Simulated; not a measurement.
# Monolayer TaSeS as photoemission might map it

A single sheet of TaSeS, cut from the crystal (space group P3m1), with relaxed atoms (a = 3.433 Å in the plane). On the left, the states along lines of the zone; on the right, cuts at fixed wave vector, each scaled to its own maximum. Taken from a PBEsol calculation by the program (a plane-wave cutoff of 420 eV and 12 × 12 × 1 k-points). Zero is the Fermi level.

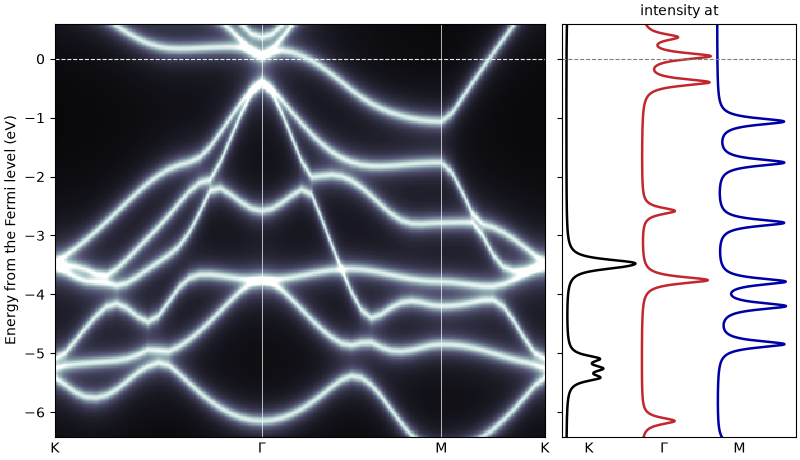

**At which energies does the curve at K peak, counting down from zero?** At −3.48, −5.10 and −5.26 eV (and deeper ones).

**Is this a metal or does it have a gap?** Bands cross the Fermi level on this path, so the sheet is a metal in this calculation. The layer is polar: the vacuum levels on its two sides differ by 0.4 eV, and that field shifts the states of one face against those of the other.

For this picture levels are drawn 140 meV wide (full width at half height), and joined by number between the computed points, so a crossing can look like a narrow gap; bright means much weight. Intensities here are pure spectral weight; light polarisation and matrix elements would change them. Photoemission itself sees only the part below zero. Whether TaSeS takes this crystal structure at room conditions isn't tested here. Spin–orbit coupling is left out; with Ta it would split and shift some states.

Run time: 8.1 s on 4 threads of Intel Xeon 6975P-C (Granite Rapids), shared host (SCF, states at listed k-points, fields at the nuclei and DOS, PBEsol, spin-polarised, TaSeS, 3 atoms, k-mesh 12×12×1, cutoff 420 eV).
